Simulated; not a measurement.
## Single-point calculation of SrFeO₃

- system: SrFeO₃ (Pm-3m, 10 atoms in the cell)
- method: DFT PBE+U, scalar-relativistic, plane waves, PAW, Ueff = 4 eV on Fe d, spin-polarised

The structure derives from a Materials Project entry. Figures and captions count atoms from 1; the log counts them from 0 in places.

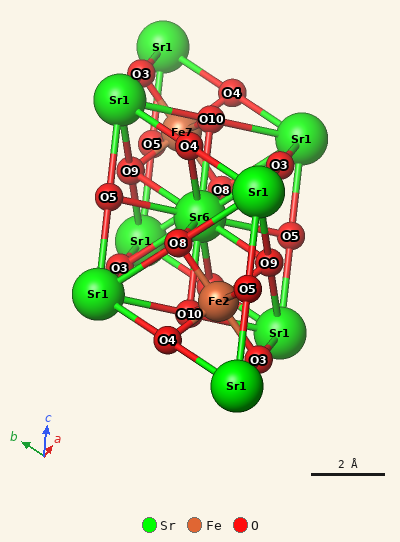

**Figure 1.** The input geometry (ball-and-stick view of the cell of the calculation, seen at an oblique angle; atoms are numbered from 1 in the order of the input).

**Key numbers**

```tsv
quantity	value
outcome	converged
space group (tolerance 0.01 Å)	Pm-3m (221)
electrons treated	88
free energy	−19453.3476 eV
Fermi energy	9.696 eV
gap on the k-point mesh	none (metallic)
net moment of the cell	0.00 μB
integrated absolute moment	7.67 μB
pressure	2.49 GPa
largest force (length of the vector)	0.001 eV/Å
hardware	4 threads of Intel Xeon (Sapphire Rapids), 16 GiB of memory available, shared host
wall time	3.3 s (CPU time 11 s)
peak memory	0.62 GiB
```

**Input file**
```yaml
crystal:
  lattice:
    - [0.0, 3.8960990406, 3.8960990406]
    - [3.8960990406, 0.0, 3.8960990406]
    - [3.8960990406, 3.8960990406, 0.0]
  atoms:
    - { symbol: Sr, position: [0.0, 0.0, 0.0] }
    - { symbol: Fe, position: [0.25, 0.25, 0.25], spin: 4.0 }
    - { symbol: O, position: [0.5, 0.0, 0.0] }
    - { symbol: O, position: [0.0, 0.5, 0.0] }
    - { symbol: O, position: [0.0, 0.0, 0.5] }
    - { symbol: Sr, position: [0.5, 0.5, 0.5] }
    - { symbol: Fe, position: [0.75, 0.75, 0.75], spin: -4.0 }
    - { symbol: O, position: [1.0, 0.5, 0.5] }
    - { symbol: O, position: [0.5, 1.0, 0.5] }
    - { symbol: O, position: [0.5, 0.5, 1.0] }
basis:
  ecutwfc: 420
  ecutrho_ratio: 4
kpoints:
  mp_grid: { grid: [4, 4, 4] }
hamiltonian:
  xc: pbe
  hubbard: { sites: [{ species: Fe, l: d, u_eff: 4.0 }] }
scf:
  occupations: { method: gaussian, width: 0.05 }
  lower_state_search: "off"
output:
  forces: true
  stress: true
  eigenvalues: true
  populations: true
  hubbard: { sites: [{ species: Fe, l: d }] }
magnetization:
  spin_polarized: true
checkpoint:
  read: start.run
  write: ck
  compress: false
  write_wavefunctions: false
  write_every: 100000
```

Launched with:
```bash
dft run input.yaml --threads 4 --pin off --max-ram 10240MiB --backend cpu --events-out ev --progress --plain --runs-dir out
```

**Log**
```
Sr: projections on atomic orbitals take those of the free atom [Ar 3d10] 4s2 4p6 5s2, of charge +0.00 (hamiltonian.pseudopotentials.projection_atoms); the dataset's partial waves leave at most 2.8e-6 of an orbital's norm unspanned inside its sphere
Fe: projections on atomic orbitals take those of the free atom [Ne] 3s2 3p6 3d6 4s2, of charge +0.00 (hamiltonian.pseudopotentials.projection_atoms); the dataset's partial waves leave at most 1.1e-6 of an orbital's norm unspanned inside its sphere
O: projections on atomic orbitals take those of the free atom [He] 2s2 2p4, of charge +0.00 (hamiltonian.pseudopotentials.projection_atoms); the dataset's partial waves leave at most 1.9e-8 of an orbital's norm unspanned inside its sphere
Engine: dft, x86_64-unknown-linux-gnu
Pseudopotentials: kind: paw
Pseudopotential: Sr, paw, valence charge 10, recommended cutoff 420 eV (normal), Sr.paw
Pseudopotential: Fe, paw, valence charge 16, recommended cutoff 420 eV (normal), Fe.paw
Pseudopotential: O, paw, valence charge 6, recommended cutoff 420 eV (normal), O.paw
Functional definition: PBE
  parameter kappa = 0.804
  parameter beta = 0.06672455060314922
  exchange = pbe_x(kappa = kappa, mu = beta*pi^2/3)
  correlation = pbe_c(beta = beta)
Crystal: 10 atoms, lattice volume = 118.282 Å³
Basis set: ecut = 420 eV, 2277 PW (Γ), exchange–correlation on 80×80×80 points (8 copies of the dense FFT grid, shifted against one another)
Bands: 58, of which v1, the nominal top of the filled ones, is band 44 counted from 1 (43 counted from 0)
Symmetry: 48 space group operations
Space group: Fm-3m (ITA 225), of the structure as read, at distance tolerance 4.9e-5 Å
Magnetic group: BNS 225.121 (UNI 1623), of the structure as read, at distance tolerance 4.9e-5 Å
k-points: 8 of 64
Non-local potential: Sr, projectors of the file, l = 0: 3, l = 1: 2, l = 2: 2
Non-local potential: Fe, projectors of the file, l = 0: 3, l = 1: 2, l = 2: 3, l = 3: 1
Non-local potential: O, projectors of the file, l = 0: 2, l = 1: 2, l = 2: 1
PAW form: soft (Blöchl's): semilocal exchange-correlation on the pseudo side does not see the compensation charge
PAW one-centre angular grid: Sr, 110 points (default); XC on 64 Gauss nodes
PAW one-centre angular grid: Fe, 590 points (default); XC on 64 Gauss nodes
PAW one-centre angular grid: O, 110 points (default); XC on 64 Gauss nodes
Initial density: read from a saved state, or passed on in memory by an earlier SCF of this step, an earlier step, the calling program or the single point that the run made first
Stability of the state it starts from, as read at its close in the collinear treatment: not read negative (Ritz values of 1 − χ₀K, real part plus size of imaginary part, from 0.54 to 0.57, by its mixing steps under the symmetry group of the SCF that read it); its run was given moments
Starting moments: Σ|m| = 8 μB on 2 of 10 sites; this step starts from the density that it was given
Initial wavefunctions: pseudopotential atomic-orbital guess
Functional: x = pbe(κ = 0.804, μ = 0.2195149727645171), c = pbe(β = 0.06672455060314922)
the translation (0.5, 0.5, 0.5) carries every atom to within crystal.symmetry.tolerance of an atom of its element with the starting moment reversed, but both spin channels are solved: the run starts from a saved state that isn't shown to keep it, or this solve from the single point that its walk made first
iter 1 solved again at ethr=7.48e-5 eV; its pass at ethr=3.10e-3 eV (dr2=6.58e-2 eV) is discarded
SCF iter   1: F=—  HF=-19453.353313 eV  |F-HF|=—  |Δ(HF+E_count)|=         —  Δρ=4.55e-3 (↑4.55e-3 ↓4.55e-3)  dr2=6.02e-2  dr2_m=2.57e-3  M=-0.000 μB ∫|m|=7.632 μB  β_m=0.30  ethr=7.48e-5  ⟨swp⟩=3.0  Hψ=5320  notcnv=0
preconditioner: auto → Kerker (q_TF=auto, 2.597 Å⁻¹)  [metal: Δε(μ)=0.009 eV  Ē_g=13.176 eV  σ=0.050 eV  W_gap=0.10  n_scr=26 (ndim 8)  ℏωp=28.2 eV  f_vac=0.001  D(μ)=16.36/eV (n_scr^D=258)]
spin=Collinear: Kerker preconditioning applied to the charge; magnetization (m = ρ↑ − ρ↓) channel mixes plain (no charge-response kernel on spin).
SCF iter   2: F=—  HF=-19453.349220 eV  |F-HF|=—  |Δ(HF+E_count)|=   4.09e-3  Δρ=2.24e-3 (↑2.24e-3 ↓2.24e-3)  dr2=1.24e-2  dr2_m=8.25e-4  M=0.000 μB ∫|m|=7.642 μB  β_m=0.27  ethr=6.85e-5  ⟨swp⟩=2.0  Hψ=1210  notcnv=0
SCF iter   3: F=—  HF=-19453.347876 eV  |F-HF|=—  |Δ(HF+E_count)|=   1.34e-3  Δρ=1.55e-3 (↑1.55e-3 ↓1.55e-3)  dr2=2.73e-3  dr2_m=8.89e-4  M=-0.000 μB ∫|m|=7.643 μB  β_m=0.36  ethr=1.40e-5  ⟨swp⟩=2.1  Hψ=1065  notcnv=0
SCF iter   4: F=—  HF=-19453.347547 eV  |F-HF|=—  |Δ(HF+E_count)|=   3.29e-4  Δρ=6.52e-4 (↑6.52e-4 ↓6.52e-4)  dr2=4.10e-4  dr2_m=2.47e-4  M=-0.000 μB ∫|m|=7.653 μB  β_m=0.67  ethr=3.10e-6  ⟨swp⟩=1.0  Hψ=928  notcnv=0
SCF iter   5: F=—  HF=-19453.347577 eV  |F-HF|=—  |Δ(HF+E_count)|=   3.01e-5  Δρ=1.53e-4 (↑1.53e-4 ↓1.49e-4)  dr2=2.48e-5  dr2_m=1.17e-5  M=-0.000 μB ∫|m|=7.663 μB  β_m=0.65  ethr=4.65e-7  ⟨swp⟩=2.2  Hψ=1386  notcnv=0
SCF iter   6: F=—  HF=-19453.347595 eV  |F-HF|=—  |Δ(HF+E_count)|=   1.79e-5  Δρ=8.64e-5 (↑7.45e-5 ↓8.64e-5)  dr2=1.64e-5  dr2_m=1.70e-6  M=-0.001 μB ∫|m|=7.666 μB  β_m=0.83  ethr=2.82e-8  ⟨swp⟩=2.2  Hψ=1356  notcnv=0
SCF iter   7: F=—  HF=-19453.347596 eV  |F-HF|=—  |Δ(HF+E_count)|=   1.25e-6  Δρ=5.03e-5 (↑5.03e-5 ↓3.47e-5)  dr2=6.56e-6  dr2_m=2.71e-7  M=0.000 μB ∫|m|=7.666 μB  β_m=0.83  ethr=1.86e-8  ⟨swp⟩=1.0  Hψ=928  notcnv=0
SCF iter   8: F=—  HF=-19453.347596 eV  |F-HF|=—  |Δ(HF+E_count)|=   2.78e-8  Δρ=5.17e-5 (↑3.80e-5 ↓5.17e-5)  dr2=5.06e-6  dr2_m=9.32e-7  M=-0.002 μB ∫|m|=7.667 μB  β_m=0.63  ethr=7.46e-9  ⟨swp⟩=1.8  Hψ=1062  notcnv=0
SCF iter   9: F=—  HF=-19453.347596 eV  |F-HF|=—  |Δ(HF+E_count)|=   2.90e-7  Δρ=2.04e-5 (↑2.04e-5 ↓1.67e-5)  dr2=2.84e-7  dr2_m=2.91e-7  M=-0.002 μB ∫|m|=7.667 μB  β_m=0.82  ethr=5.75e-9  ⟨swp⟩=1.4  Hψ=945  notcnv=0
SCF iter  10: F=—  HF=-19453.347597 eV  |F-HF|=—  |Δ(HF+E_count)|=   7.05e-7  Δρ=6.01e-5 (↑6.01e-5 ↓5.97e-5)  dr2=3.01e-6  dr2_m=3.06e-6  M=-0.006 μB ∫|m|=7.667 μB  β_m=0.82  ethr=1.14e-10  ⟨swp⟩=6.2  Hψ=3428  notcnv=0
SCF iter  11: F=—  HF=-19453.347596 eV  |F-HF|=—  |Δ(HF+E_count)|=   6.80e-7  Δρ=2.08e-5 (↑2.08e-5 ↓1.83e-5)  dr2=3.60e-7  dr2_m=3.18e-7  M=-0.002 μB ∫|m|=7.667 μB  β_m=0.91  ethr=3.23e-10  ⟨swp⟩=1.9  Hψ=1109  notcnv=0
SCF iter  12: F=-19453.347596 eV  HF=-19453.347596 eV  |F-HF|=2.28e-8  |Δ(HF+E_count)|=   6.21e-8  Δρ=8.45e-6 (↑7.92e-6 ↓8.45e-6)  dr2=4.74e-8  dr2_m=5.93e-8  M=-0.001 μB ∫|m|=7.667 μB  ethr=1.14e-10  ⟨swp⟩=2.1  Hψ=2621  notcnv=0
SCF 1 converged in 12 iterations: F = -19453.347596 eV  dr2 = 4.74e-8
  greatest PAW one-centre occupation: 1.001 electrons in one spin orbital (limit 2), on the Fe atom at site 6 (counted from 0), in its partial waves of l = 1
```

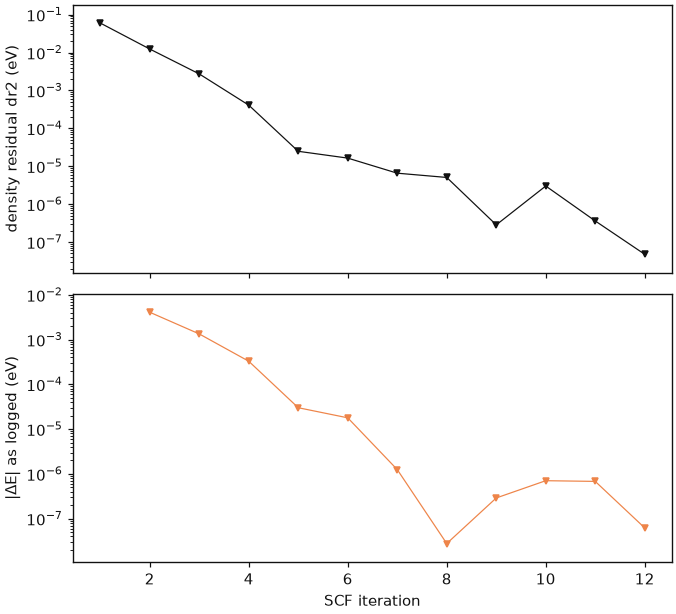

**Figure 2.** Convergence of the self-consistent field: density residual dr2 and size of the energy change against the SCF iteration. The residual comes down, with one marked jump up, by a factor of about 10, at step 10.

```
WARN: this result may not be the lowest state: it starts from a saved state, and a run that led to that state saw a lower one. See that run's warnings
SCF converged after 12 iterations
Magnetization: -0.0009 μB (43.9995 up, 44.0005 down)
Absolute magnetization: 7.6710 μB (∫|ρ↑−ρ↓|, with the PAW one-centre terms)
Spin contamination: 4.1316 ħ² per cell (⟨S²⟩ above its minimum at these occupations)
Per-site moments (μB) at R_I (Å): [(-9.032644755955673e-9, 1.136420196360348), (3.416570443296441, 0.8035704271237499), (-8.382786954034878e-5, 0.8035704271237498), (-8.382786954035923e-5, 0.8035704271237498), (-8.382786954043213e-5, 0.8035704271237498), (-9.032644608693335e-9, 1.136420196360348), (-3.416875597150657, 0.8035704271237498), (-8.382786954040948e-5, 0.8035704271237499), (-8.382786954040632e-5, 0.8035704271237499), (-8.382786954039652e-5, 0.8035704271237499)]
Free energy (F): -19453.347596 eV
Harris-Foulkes:  -19453.347596 eV  (|F-HF|=2.28e-8)
Internal energy: -19453.325356 eV  (E = F + TS)
E sigma→0 (E₀):  -19453.336476 eV
Entropy (-TS):   -0.022240 eV (-2.224 meV/atom)
Fermi energy:    9.696377 eV
--- Per-component energies (eV) ---
  E_band       = -787.787605
  E_kinetic    = 2216.537551
  E_local      = -8872.047611  (includes V_loc(G=0)·N_el)
  E_nonlocal   = 1134.331683
  E_hartree    = 3408.712938
  E_xc         = -1023.166602
  E_vxc        = -1189.978014  (∫ρ·V_xc dr)
  E_hubbard    = 4.147700  (on-site DFT+U / exact-exchange correction)
  E_vhub       = -15.354946  (the Hubbard potential's part of the band-sum identity)
  E_paw        = -9063.398594  (= ΣΔE_a)
  E_vpaw       = -878.716992  (= ΣTr[D̂ρ^β])
  E_aug_tail   = 0.017579  (compensation charges beyond the density's cutoff)
  E_ewald      = -7258.459999
  E_smearing   = -0.022240  (= −TS)
  E_closure    = -0.000000  (closes the sum)
  Σ components = -19453.347596   (vs F -19453.347596, Δ=0.00e0)
--- Forces (eV/Å), atoms counted from 1 ---
  atom   1  Sr    -0.00000000     0.00000000     0.00000000
  atom   2  Fe     0.00000000     0.00000000    -0.00000000
  atom   3  O      0.00068334     0.00000000    -0.00000000
  atom   4  O     -0.00000000     0.00068334    -0.00000000
  atom   5  O      0.00000000    -0.00000000     0.00068334
  atom   6  Sr    -0.00000000     0.00000000     0.00000000
  atom   7  Fe     0.00000000     0.00000000    -0.00000000
  atom   8  O     -0.00068334     0.00000000     0.00000000
  atom   9  O      0.00000000    -0.00068334     0.00000000
  atom  10  O      0.00000000    -0.00000000    -0.00068334
  max |Σ_I F_I| component: 1.10e-19 eV/Å
--- Stress (GPa, compression-positive) ---
        2.491751      -0.000000      -0.000000
       -0.000000       2.491751       0.000000
        0.000000       0.000000       2.491751
  P = ⅓ Tr σ = 2.4918 GPa (24.918 kbar)
--- Band table (eV; the first three rows and the last of 16) ---
  k-point 0 ↑: bands = ["-80.7283", "-76.3241", "-46.6941", "-46.6941", "-46.6941", "-42.4014", "-42.4014", "-42.4014", "-22.7478", "-22.6834", "-8.1195", "-6.8523", "-6.8523", "-6.8523", "-6.7512", "-6.7512", "-5.0113", "-5.0113", "-5.0113", "-4.7459", "-4.7459", "-4.7459", "3.4880", "3.4880", "3.4880", "3.5021", "3.5021", "3.5064", "5.9285", "5.9285", "5.9285", "7.2891", "7.2891", "7.2891", "8.6118", "8.6118", "8.6118", "8.6392", "8.6392", "9.2268", "9.2268", "9.2268", "9.7409", "9.7409", "9.7409", "12.1398", "12.1398", "12.1398", "13.9267", "13.9267", "15.4162", "15.4162", "16.0118", "16.8431", "16.8431", "16.8431", "18.0060", "18.0060"]
  k-point 1 ↑: bands = ["-80.7283", "-76.3241", "-46.6941", "-46.6941", "-46.6941", "-42.4015", "-42.4015", "-42.4014", "-22.7373", "-22.6921", "-8.0697", "-7.2509", "-6.9118", "-6.9118", "-6.7997", "-6.7997", "-4.8851", "-4.8851", "-4.6957", "-4.6957", "-4.6782", "-4.5750", "3.4176", "3.4892", "3.4892", "3.5543", "3.5543", "3.9532", "5.5241", "5.8736", "5.8736", "7.0484", "7.1736", "7.1736", "8.3327", "8.3327", "8.4024", "8.4024", "8.4890", "8.7627", "9.3156", "9.3156", "9.5586", "9.8417", "9.8417", "12.1462", "12.1870", "12.1870", "13.5368", "13.5368", "16.1223", "16.1223", "16.8942", "17.3367", "17.4893", "17.4893", "18.3848", "18.3848"]
  k-point 2 ↑: bands = ["-80.7283", "-76.3241", "-46.6941", "-46.6941", "-46.6941", "-42.4015", "-42.4015", "-42.4015", "-22.7145", "-22.7130", "-7.8075", "-7.7923", "-6.9645", "-6.9645", "-6.8472", "-6.8472", "-4.7146", "-4.7146", "-4.6966", "-4.6966", "-4.4064", "-4.4039", "3.3466", "3.4904", "3.4904", "3.6109", "3.6109", "4.7930", "4.8727", "5.8110", "5.8110", "6.7157", "7.0186", "7.0186", "7.8021", "8.1716", "8.1716", "8.4276", "8.4276", "8.8041", "8.8041", "9.1435", "9.1472", "10.3369", "10.3369", "12.1434", "12.2042", "12.2042", "13.1320", "13.1320", "17.4012", "17.4012", "17.4445", "17.4445", "17.6765", "17.6926", "18.8807", "18.8807"]
  k-point 7 ↓: bands = ["-80.7283", "-76.3243", "-46.6941", "-46.6941", "-46.6941", "-42.4016", "-42.4016", "-42.4016", "-22.7130", "-22.7130", "-7.8842", "-7.8570", "-7.0666", "-7.0666", "-6.8225", "-6.7636", "-4.6611", "-4.6564", "-4.5628", "-4.5628", "-4.3628", "-4.3594", "3.0497", "3.3976", "3.3976", "3.5113", "3.5577", "4.6011", "5.5074", "6.2163", "6.2163", "6.8351", "6.8351", "7.4050", "7.8914", "7.8914", "7.9318", "8.2567", "8.4974", "8.4974", "8.7174", "8.7869", "9.2043", "9.2043", "9.6678", "12.2311", "12.2311", "12.4441", "12.9825", "13.3813", "17.6899", "17.6899", "18.3909", "18.3909", "18.4272", "18.4284", "18.7582", "18.7741"]
Occupation matrices written to [file]
--- Löwdin populations: 10 sites ---
  site symbol       q [e]    m [muB]
     0     Sr      8.2979     0.0000
     1     Fe     14.5169     3.5550
     2      O      6.9405    -0.0001
     3      O      6.9405    -0.0001
     4      O      6.9405    -0.0001
     5     Sr      8.2979     0.0000
     6     Fe     14.5169    -3.5553
     7      O      6.9405    -0.0001
     8      O      6.9405    -0.0001
     9      O      6.9405    -0.0001
  spilling = 0.008269 (of n_electrons = 88.000000)
--- Occupation matrices: 2 shells (run DFT+U table (all-electron-ortho-atomic); ε = 8.38e-3) ---
  Fe1 d_3D: site group Oh (m-3m)
  Fe1 d_3D up     Tr n = 4.7669  λ = 0.889 0.889 0.996 0.996 0.996  [2× z2 0.50 (Eg 1.00) Eg(1.00) | 3× xz 0.33 (T2g 1.00) T2g(1.00)]
  Fe1 d_3D dn     Tr n = 1.1456  λ = 0.144 0.144 0.144 0.357 0.357  [3× xz 0.33 (T2g 1.00) T2g(1.00) | 2× z2 0.50 (Eg 1.00) Eg(1.00)]
  Fe6 d_3D: site group Oh (m-3m)
  Fe6 d_3D up     Tr n = 1.1455  λ = 0.144 0.144 0.144 0.357 0.357  [3× xz 0.33 (T2g 1.00) T2g(1.00) | 2× z2 0.50 (Eg 1.00) Eg(1.00)]
  Fe6 d_3D dn     Tr n = 4.7671  λ = 0.889 0.889 0.996 0.996 0.996  [2× z2 0.50 (Eg 1.00) Eg(1.00) | 3× xz 0.33 (T2g 1.00) T2g(1.00)]
  Tr n, λ and their labels are of the run-group-symmetrised matrices; stabiliser: 96 of 192 elements of G0×{1,Θ} (closed), max defect 1.4e-4 at τ = 1.8e-3
```

**File populations.tsv**
```
# site	symbol	l	j	q_up	q_dn
# orbitals = lowdin
# n_electrons = 88.000000
# spilling = 0.008269
# projection_atom_Sr: [Ar 3d10] 4s2 4p6 5s2
# projection_atom_Fe: [Ne] 3s2 3p6 3d6 4s2
# projection_atom_O: [He] 2s2 2p4
0	Sr	0_4S	-	0.985030	0.985030
0	Sr	0_5S	-	0.172721	0.172720
0	Sr	1_4P	-	2.991175	2.991176
1	Fe	0_3S	-	0.992180	0.992951
1	Fe	0_4S	-	0.248575	0.240040
1	Fe	1_3P	-	2.997521	2.997431
1	Fe	2_3D	-	4.797680	1.250529
2	O	0_2S	-	0.929946	0.929951
2	O	1_2P	-	2.540237	2.540338
3	O	0_2S	-	0.929946	0.929951
3	O	1_2P	-	2.540237	2.540338
4	O	0_2S	-	0.929946	0.929951
4	O	1_2P	-	2.540237	2.540338
5	Sr	0_4S	-	0.985030	0.985030
5	Sr	0_5S	-	0.172721	0.172720
5	Sr	1_4P	-	2.991175	2.991176
6	Fe	0_3S	-	0.992951	0.992180
6	Fe	0_4S	-	0.240037	0.248575
6	Fe	1_3P	-	2.997430	2.997521
6	Fe	2_3D	-	1.250409	4.797834
7	O	0_2S	-	0.929946	0.929951
7	O	1_2P	-	2.540237	2.540338
8	O	0_2S	-	0.929946	0.929951
8	O	1_2P	-	2.540237	2.540338
9	O	0_2S	-	0.929946	0.929951
9	O	1_2P	-	2.540237	2.540338
```

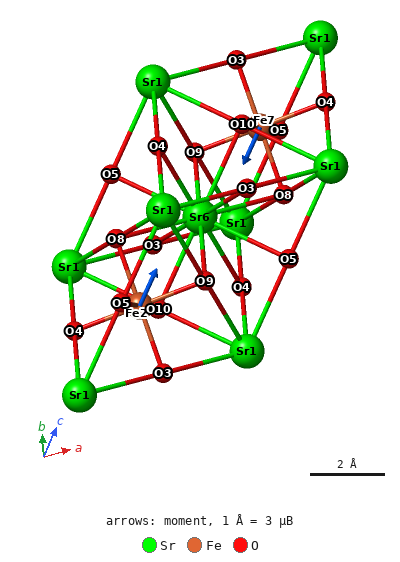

**Figure 3.** Magnetic moments of the sites as blue arrows (ball-and-stick view of the cell of the calculation, seen at an oblique angle; atoms are numbered from 1 in the order of the input); small moments hardly show. The run is collinear, so the axis drawn is arbitrary. Site moments: Fe7 (−3.42 μB); Fe2 (3.42 μB). They are counted near the atoms and needn't add up to the moment of the cell.

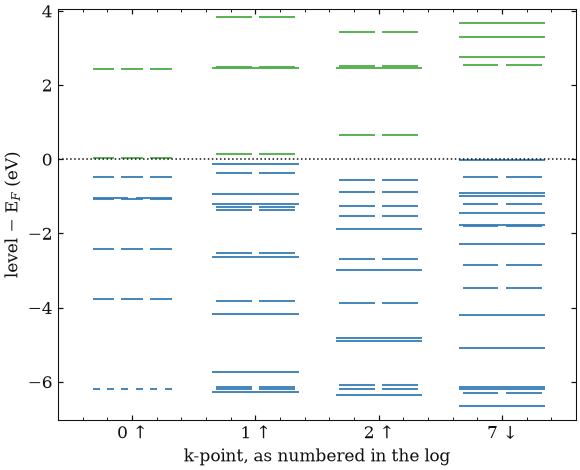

**Figure 4.** Kohn–Sham levels near the Fermi level (dotted) at the few k-points that the log prints; levels within 0.02 eV of each other stand side by side. The system is metallic on the full mesh.
